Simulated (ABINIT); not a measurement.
# NaHO (R3m): G0W0 in ABINIT against the plane-wave cutoff, part 2 of 2

How does the gap of NaHO (R3m) converge in the plane-wave cutoff?

ABINIT 10.8.3; LDA and many-body steps on it, plane waves. Known limits of the many-body steps: not at the basis limit; coarse k mesh.

So far. Step 5 (Empty states on the mesh, 4×4×4 mesh, 25 bands): On this mesh the gap is 3.075 eV. Step 6 (Screening, 4×4×4 mesh, 21 bands, screening to 106.1 eV): Local fields lower ε∞ by 8 %. On a Γ-centred mesh this coarse the value itself is usually too large, while a short band sum pulls it down.

## 8. Screening, 4×4×4 mesh, 21 bands, screening to 106.1 eV

This step: RPA screening on LDA, plane waves, norm-conserving pseudopotentials.

run.abi

```
acell 3*1.0 Angstrom
rprim 
  1.905653384186 1.100229494321 2.540512334809
  -1.905653384186 1.100229494321 2.540512334809
  -0.000000000000 -2.200458988704 2.540512334782
ntypat 3
znucl 11 1 8
natom 3
typat 1 2 3
xred 
  0.014030000000 0.014030000000 0.014030000000
  0.613306000000 0.613306000000 0.613306000000
  0.485869000000 0.485869000000 0.485869000000
pp_dirpath "pseudos"
pseudos "Na.upf, H.upf, O.upf"
ecut 30
ngkpt 4 4 4
nshiftk 1
shiftk 0 0 0
kptopt 1
chksymbreak 0
istwfk *1
occopt 1
irdwfk 1
optdriver 3
nband 21
ecuteps 3.9
inclvkb 2
awtr 1
symchi 1
indata_prefix "in"
outdata_prefix "out"
tmpdata_prefix "tmp"
```

Started as:

```
$ OMP_NUM_THREADS=1 mpirun -n 4 abinit run.abi > log
```

Numbers of over 12 decimals in the logs are rounded to 6 here.

The log of the run:

```text
.Version 10.8.3 of ABINIT. v10.8.2 released Aug 2026.

 Symmetries : space group R3 m (#160); Bravais hR (rhombohedral)
[... echo of the input left out ...]
== DATASET  1 ==================================================================
-   mpi_nproc: 4, omp_nthreads: 1 (-1 if OMP is not activated)

--- !DatasetInfo
iteration_state: {dtset: 1, }
dimensions: {natom: 3, nkpt: 13, mband: 21, nsppol: 1, nspinor: 1, nspden: 1, mpw: 1707, }
cutoff_energies: {ecut:  30.0, pawecutdg:  -1.0, }
electrons: {nelect:   1.60000000E+01, charge:   0.00000000E+00, occopt:   1.00000000E+00, tsmear:   1.00000000E-02, }

 SCREENING: Calculation of the susceptibility and dielectric matrices

 Based on a program developped by R.W. Godby, V. Olevano, G. Onida, and L. Reining.
 Incorporated in ABINIT by V. Olevano, G.-M. Rignanese, and M. Torrent.
.Using double precision arithmetic ; gwpc =  8

[... cell and pseudopotentials left out ...]
--------------------------------------------------------------------------------

 ==== K-mesh for the wavefunctions ====
 Number of points in the irreducible wedge :    13
[... list of points left out ...]
 Together with  6 symmetry operations and time-reversal symmetry
 yields    64 points in the full Brillouin Zone.

 ==== Q-mesh for the screening function ====
 Number of points in the irreducible wedge :    13
[... list of points left out ...]
 Together with  6 symmetry operations and time-reversal symmetry
 yields    64 points in the full Brillouin Zone.

 setmesh: FFT mesh size selected  =    24x   24x   24
          total number of points  =        13824

 vcoul_init : cutoff-mode = AUXILIARY_FUNCTION
 q-points for optical limit:   1
     1)      0.000010    0.000020    0.000030

- screening: taking advantage of time-reversal symmetry
- Maximum band index for partially occupied states nbvw = 8
- Remaining bands to be divided among processors   nbcw = 13
- Number of bands treated by each node ~3

 Number of electrons calculated from density =   16.0000; Expected =   16.0000
 average of density, n =  0.074186
 r_s =    1.4764
 omega_plasma =   26.2735 [eV]

 calculating chi0 at frequencies [eV] :
  1    0.000000E+00    0.000000E+00
  2    0.000000E+00    2.627347E+01

--------------------------------------------------------------------------------
  q-point number  1        q = ( 0.000000, 0.000000, 0.000000) [r.l.u.]
--------------------------------------------------------------------------------
[... chi0 elements left out ...]
 For q-point:  0.000010 0.000020 0.000030
  dielectric constant =   2.3376
  dielectric constant without local fields =   2.5351

  Average fulfillment of the sum rule on Im[epsilon] for q-point    1 :     16.82  [%]
[... wings left out ...]
  q-point number  2        q = ( 0.250000, 0.000000, 0.000000) [r.l.u.]
--------------------------------------------------------------------------------
[... chi0 elements left out ...]
  Average fulfillment of the sum rule on Im[epsilon] for q-point    2 :     33.70  [%]

 [... 11 further q-points ...]
```

Elapsed: 9 s, on 4 MPI ranks of Arm Neoverse N1, shared host; peak memory 0.4 GiB; 36 s of CPU time.

Numbers from this step:

```
ε∞ with local fields, on this mesh, along the program's q direction : 2.338
the same without local fields                                       : 2.535
plasma frequency                                                    : 26.27 eV
plane waves in the screening matrix                                 : 77
```

## 9. 30 Ha

The self-energy is evaluated for the states that the input lists, and the levels follow from it, in one-shot runs by the linearised quasiparticle equation.

This step: G0W0 on LDA, plane waves, norm-conserving pseudopotentials.

Edit run.abi of step 8 so:

```diff
@@ -24,8 +24,15 @@
 irdwfk 1
-optdriver 3
+optdriver 4
 nband 21
+gwcalctyp 0
+ecutsigx 30
+symsigma 1
+nkptgw 1
+kptgw 
+  0.0000000000 0.0000000000 0.0000000000
+bdgw 
+  7 11
 ecuteps 3.9
-inclvkb 2
-awtr 1
-symchi 1
+irdscr 1
+ppmodel 1
 indata_prefix "in"
```

The log of the run:

```text
.Version 10.8.3 of ABINIT. v10.8.2 released Aug 2026.

 Symmetries : space group R3 m (#160); Bravais hR (rhombohedral)
[... echo of the input left out ...]
== DATASET  1 ==================================================================
-   mpi_nproc: 4, omp_nthreads: 1 (-1 if OMP is not activated)

--- !DatasetInfo
iteration_state: {dtset: 1, }
dimensions: {natom: 3, nkpt: 13, mband: 21, nsppol: 1, nspinor: 1, nspden: 1, mpw: 1707, }
cutoff_energies: {ecut:  30.0, pawecutdg:  -1.0, }
electrons: {nelect:   1.60000000E+01, charge:   0.00000000E+00, occopt:   1.00000000E+00, tsmear:   1.00000000E-02, }

 SIGMA: Calculation of the GW corrections

 Based on a program developped by R.W. Godby, V. Olevano, G. Onida, and L. Reining.
 Incorporated in ABINIT by V. Olevano, G.-M. Rignanese, and M. Torrent.
.Using double precision arithmetic ; gwpc =  8

[... cell and pseudopotentials left out ...]
--------------------------------------------------------------------------------

 ==== K-mesh for the wavefunctions ====
 Number of points in the irreducible wedge :    13
[... list of points left out ...]
 Together with  6 symmetry operations and time-reversal symmetry
 yields    64 points in the full Brillouin Zone.

 ==== Q-mesh for screening function ====
 Number of points in the irreducible wedge :    13
[... list of points left out ...]
 Together with  6 symmetry operations and time-reversal symmetry
 yields    64 points in the full Brillouin Zone.

 vcoul_init : cutoff-mode = AUXILIARY_FUNCTION
 q-points for optical limit:   1
     1)      0.000010    0.000020    0.000030
 setmesh: FFT mesh size selected  =    32x   32x   32
          total number of points  =        32768

 Number of electrons calculated from density =   16.0000; Expected =   16.0000
[...]
number of q-points in IBZ                          13
 number of symmetry operations                       6
 number of k-points in BZ                           64
 number of q-points in BZ                           64
 number of frequencies for dSigma/dE                 9
 frequency step for dSigma/dE [eV]                0.25
 number of omega for Sigma on real axis              0
 max omega for Sigma on real axis  [eV]           0.00
 zcut for avoiding poles [eV]                     0.10

 EPSILON^-1 parameters (SCR file):
 dimension of the eps^-1 matrix on file             77
 dimension of the eps^-1 matrix used                77
 number of plane-waves for wavefunctions          1679
 number of bands                                    21
 number of q-points in IBZ                          13
 number of frequencies                               2
 number of real frequencies                          1
 number of imag frequencies                          1

 matrix elements of self-energy operator (all in [eV])

 Perturbative Calculation

--- !SelfEnergy_ee
iteration_state: {dtset: 1, }
kpoint     : [   0.000,    0.000,    0.000, ]
spin       : 1
KS_gap     :    3.063
QP_gap     :    6.034
Delta_QP_KS:    2.971
data: !SigmaeeData |
     Band     E0 <VxcDFT>   SigX SigC(E0)      Z dSigC/dE  Sig(E)    E-E0       E
        7  -0.699 -18.919 -24.846   4.501   0.786  -0.272 -20.040  -1.121  -1.820
        8  -0.699 -18.919 -24.846   4.501   0.786  -0.272 -20.040  -1.121  -1.820
        9   2.364 -10.270  -5.711  -2.419   0.865  -0.156  -8.420   1.850   4.214
       10  12.155  -7.750  -2.330  -2.871   0.866  -0.154  -5.542   2.208  14.363
       11  12.155  -7.750  -2.330  -2.871   0.866  -0.154  -5.542   2.208  14.363

== END DATASET(S) ==============================================================
================================================================================

 -outvars: echo values of variables after computation  --------
           etotal      0.0000000000E+00
            nband          21
             nkpt          13
          spgroup         160
 [... the other variables as echoed above ...]

 Calculation completed.
```

Run time: 3.3 s. Hardware: 4 MPI ranks; peak memory 0.32 GiB; 13 s of CPU time.

This step gave:

```yaml
g0w0_gap_on_the_points_computed: 6.034 eV
starting_gap_on_the_mesh: 3.063 eV
k_of_the_valence_top: 0, 0, 0
k_of_the_conduction_bottom: 0, 0, 0
z_at_the_valence_top: 0.786
z_at_the_conduction_bottom: 0.865
least_direct_g0w0_gap_on_the_computed_points: 6.034 eV
```

The gap on the mesh goes from 3.06 eV to 6.03 eV, a correction of +2.97 eV.

## 10. Screening, 4×4×4 mesh, 21 bands, screening to 106.1 eV

This step: RPA screening on LDA, plane waves, norm-conserving pseudopotentials.

Edit run.abi of step 9 so:

```diff
@@ -15,3 +15,3 @@
 pseudos "Na.upf, H.upf, O.upf"
-ecut 30
+ecut 38
 ngkpt 4 4 4
@@ -24,15 +24,8 @@
 irdwfk 1
-optdriver 4
+optdriver 3
 nband 21
-gwcalctyp 0
-ecutsigx 30
-symsigma 1
-nkptgw 1
-kptgw 
-  0.0000000000 0.0000000000 0.0000000000
-bdgw 
-  7 11
 ecuteps 3.9
-irdscr 1
-ppmodel 1
+inclvkb 2
+awtr 1
+symchi 1
 indata_prefix "in"
```

The log of the run:

```text
.Version 10.8.3 of ABINIT. v10.8.2 released Aug 2026.

 Symmetries : space group R3 m (#160); Bravais hR (rhombohedral)
[... echo of the input left out ...]
== DATASET  1 ==================================================================
-   mpi_nproc: 4, omp_nthreads: 1 (-1 if OMP is not activated)

--- !DatasetInfo
iteration_state: {dtset: 1, }
dimensions: {natom: 3, nkpt: 13, mband: 21, nsppol: 1, nspinor: 1, nspden: 1, mpw: 2428, }
cutoff_energies: {ecut:  38.0, pawecutdg:  -1.0, }
[...]
--------------------------------------------------------------------------------
[... chi0 elements left out ...]
 For q-point:  0.000010 0.000020 0.000030
  dielectric constant =   2.3347
  dielectric constant without local fields =   2.5317

  Average fulfillment of the sum rule on Im[epsilon] for q-point    1 :     16.81  [%]
[... wings left out ...]
  q-point number  2        q = ( 0.250000, 0.000000, 0.000000) [r.l.u.]
--------------------------------------------------------------------------------
[... chi0 elements left out ...]
  Average fulfillment of the sum rule on Im[epsilon] for q-point    2 :     33.66  [%]

 [... 11 further q-points ...]
```

Elapsed: 11 s, on 4 MPI ranks; peak memory 0.42 GiB.

Numbers from this step:

| Quantity | Value |
| --- | --- |
| ε∞ with local fields, on this mesh, along the program's q direction | 2.335 |
| the same without local fields | 2.532 |
| plasma frequency | 26.27 eV |
| plane waves in the screening matrix | 77 |

## 11. 38 Ha

This step: G0W0 on LDA, plane waves, norm-conserving pseudopotentials.

Edit run.abi of step 10 so:

```diff
@@ -24,8 +24,15 @@
 irdwfk 1
-optdriver 3
+optdriver 4
 nband 21
+gwcalctyp 0
+ecutsigx 38
+symsigma 1
+nkptgw 1
+kptgw 
+  0.0000000000 0.0000000000 0.0000000000
+bdgw 
+  7 11
 ecuteps 3.9
-inclvkb 2
-awtr 1
-symchi 1
+irdscr 1
+ppmodel 1
 indata_prefix "in"
```

The log of the run:

```text
.Version 10.8.3 of ABINIT. v10.8.2 released Aug 2026.

 Symmetries : space group R3 m (#160); Bravais hR (rhombohedral)
[... echo of the input left out ...]
== DATASET  1 ==================================================================
-   mpi_nproc: 4, omp_nthreads: 1 (-1 if OMP is not activated)

--- !DatasetInfo
iteration_state: {dtset: 1, }
dimensions: {natom: 3, nkpt: 13, mband: 21, nsppol: 1, nspinor: 1, nspden: 1, mpw: 2428, }
cutoff_energies: {ecut:  38.0, pawecutdg:  -1.0, }
[...]
9   2.373 -10.279  -5.721  -2.419   0.865  -0.156  -8.430   1.850   4.222
       10  12.151  -7.750  -2.331  -2.857   0.864  -0.157  -5.536   2.215  14.366
       11  12.151  -7.750  -2.331  -2.857   0.864  -0.157  -5.536   2.215  14.366

== END DATASET(S) ==============================================================
================================================================================

 -outvars: echo values of variables after computation  --------
           etotal      0.0000000000E+00
            nband          21
             nkpt          13
          spgroup         160
 [... the other variables as echoed above ...]

 Calculation completed.
```

It took 4 s on 4 MPI ranks; peak memory 0.4 GiB; 15 s of CPU time.

This step gave:

| Item | Value |
| --- | --- |
| G0W0 gap on the points computed | 6.050 eV |
| starting gap on the mesh | 3.075 eV |
| k of the valence top | 0, 0, 0 |
| k of the conduction bottom | 0, 0, 0 |
| least direct G0W0 gap on the computed points | 6.050 eV |

Against the run before, the gap moves by +0.016 eV.

## 12. Screening, 4×4×4 mesh, 21 bands, screening to 106.1 eV

This step: RPA screening on LDA, plane waves, norm-conserving pseudopotentials.

Edit run.abi of step 11 so:

```diff
@@ -15,3 +15,3 @@
 pseudos "Na.upf, H.upf, O.upf"
-ecut 38
+ecut 48
 ngkpt 4 4 4
@@ -24,15 +24,8 @@
 irdwfk 1
-optdriver 4
+optdriver 3
 nband 21
-gwcalctyp 0
-ecutsigx 38
-symsigma 1
-nkptgw 1
-kptgw 
-  0.0000000000 0.0000000000 0.0000000000
-bdgw 
-  7 11
 ecuteps 3.9
-irdscr 1
-ppmodel 1
+inclvkb 2
+awtr 1
+symchi 1
 indata_prefix "in"
```

The log of the run:

```text
.Version 10.8.3 of ABINIT. v10.8.2 released Aug 2026.

 Symmetries : space group R3 m (#160); Bravais hR (rhombohedral)
[... echo of the input left out ...]
== DATASET  1 ==================================================================
-   mpi_nproc: 4, omp_nthreads: 1 (-1 if OMP is not activated)

--- !DatasetInfo
iteration_state: {dtset: 1, }
dimensions: {natom: 3, nkpt: 13, mband: 21, nsppol: 1, nspinor: 1, nspden: 1, mpw: 3470, }
cutoff_energies: {ecut:  48.0, pawecutdg:  -1.0, }
[...]
--------------------------------------------------------------------------------
[... chi0 elements left out ...]
 For q-point:  0.000010 0.000020 0.000030
  dielectric constant =   2.3346
  dielectric constant without local fields =   2.5317

  Average fulfillment of the sum rule on Im[epsilon] for q-point    1 :     16.81  [%]
[... wings left out ...]
  q-point number  2        q = ( 0.250000, 0.000000, 0.000000) [r.l.u.]
--------------------------------------------------------------------------------
[... chi0 elements left out ...]
  Average fulfillment of the sum rule on Im[epsilon] for q-point    2 :     33.66  [%]

 [... 11 further q-points ...]
```

The job ended after 11 s (4 MPI ranks; peak memory 0.45 GiB; 43 s of CPU time).

Numbers from this step:

```
ε∞ with local fields, on this mesh, along the program's q direction : 2.335
the same without local fields                                       : 2.532
plasma frequency                                                    : 26.27 eV
plane waves in the screening matrix                                 : 77
```

## 13. 48 Ha

This step: G0W0 on LDA, plane waves, norm-conserving pseudopotentials.

Edit run.abi of step 12 so:

```diff
@@ -24,8 +24,15 @@
 irdwfk 1
-optdriver 3
+optdriver 4
 nband 21
+gwcalctyp 0
+ecutsigx 48
+symsigma 1
+nkptgw 1
+kptgw 
+  0.0000000000 0.0000000000 0.0000000000
+bdgw 
+  7 11
 ecuteps 3.9
-inclvkb 2
-awtr 1
-symchi 1
+irdscr 1
+ppmodel 1
 indata_prefix "in"
```

The log of the run:

```text
.Version 10.8.3 of ABINIT. v10.8.2 released Aug 2026.

 Symmetries : space group R3 m (#160); Bravais hR (rhombohedral)
[... echo of the input left out ...]
== DATASET  1 ==================================================================
-   mpi_nproc: 4, omp_nthreads: 1 (-1 if OMP is not activated)

--- !DatasetInfo
iteration_state: {dtset: 1, }
dimensions: {natom: 3, nkpt: 13, mband: 21, nsppol: 1, nspinor: 1, nspden: 1, mpw: 3470, }
cutoff_energies: {ecut:  48.0, pawecutdg:  -1.0, }
[...]
9   2.373 -10.280  -5.722  -2.419   0.865  -0.156  -8.430   1.849   4.222
       10  12.151  -7.751  -2.331  -2.860   0.864  -0.158  -5.539   2.211  14.362
       11  12.151  -7.751  -2.331  -2.860   0.864  -0.158  -5.539   2.211  14.362

== END DATASET(S) ==============================================================
================================================================================

 -outvars: echo values of variables after computation  --------
           etotal      0.0000000000E+00
            nband          21
             nkpt          13
          spgroup         160
 [... the other variables as echoed above ...]

 Calculation completed.
```

Run time: 3.9 s. Hardware: 4 MPI ranks; peak memory 0.49 GiB; 15 s of CPU time.

Numbers from this step:

| Quantity | Value |
| --- | --- |
| G0W0 gap on the points computed | 6.051 eV |
| starting gap on the mesh | 3.075 eV |
| k of the valence top | 0, 0, 0 |
| k of the conduction bottom | 0, 0, 0 |
| least direct G0W0 gap on the computed points | 6.051 eV |

Against the run before, the gap moves by +0.001 eV.

## 14. The runs together

Times are wall times on 4 MPI ranks of Arm Neoverse N1, shared host, good to a factor of about two. A run's time includes the screening step that it read.

```tsv
run	mesh	bands	screening cutoff (eV)	DFT gap (eV)	gap on the mesh (eV)	direct (eV)	ε∞ used	time
23 Ha	4×4×4	21	106.1	2.941	5.888	5.888	2.37	8.4 s
30 Ha	4×4×4	21	106.1	3.063	6.034	6.034	2.34	12 s
38 Ha	4×4×4	21	106.1	3.075	6.050	6.050	2.33	15 s
48 Ha	4×4×4	21	106.1	3.075	6.051	6.051	2.33	15 s
```

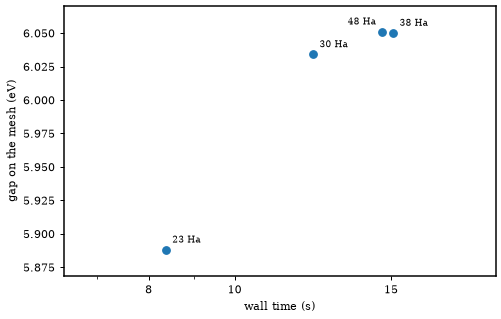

Result against wall time.

## 15. Outcome

```yaml
23_ha: 5.888 eV
30_ha: 6.034 eV
38_ha: 6.050 eV
48_ha: 6.051 eV
known_limits: not at the basis limit; coarse k mesh
```

What this shows: The setting moved: plane-wave cutoff. From 23 Ha to 48 Ha the gap moves by +0.16 eV. It holds to 0.03 eV from 30 Ha on. Bands and screening cutoff are coupled, so a series along one setting does not show full convergence. Bands and cutoff are finite, so the gap is not at the basis limit. The miss can reach some tenths of an eV and take either sign; the mesh is an error of its own. In the G0W0 runs levels were corrected at 1 k point alone, so a gap called «on the mesh» is the least over those, and an edge elsewhere would be missed. The 4×4×4 mesh is coarse for this cell, which bears on the long-range parts of exchange and screening.

[Paths, hosts, dates, memory and timing lines, banners, echoed tables and standing remarks are left out of the program output.]

[Logs are printed without paths, hosts, clocks, repeated set-up lines and the standing remarks that a program may print on its own settings, such as how far it seeks lower states.]

[Runs of the session that timed out or met a known fault of the program may be left out.]

[Hosts, paths, dates, database ids (printed as entryN), source tags and the programs' standing remarks are cut or masked in the printed files.]

[G0W0 gaps are taken among the corrected bands and points alone; a level outside them can change the order at an edge.]

[Where the unnamed code stands beside ABINIT at settings called matched, ABINIT's density can come from a denser mesh and the files from another edition; pairs whose starting gaps differed by over 0.03 eV were left out, so agreement reads better than it is.]
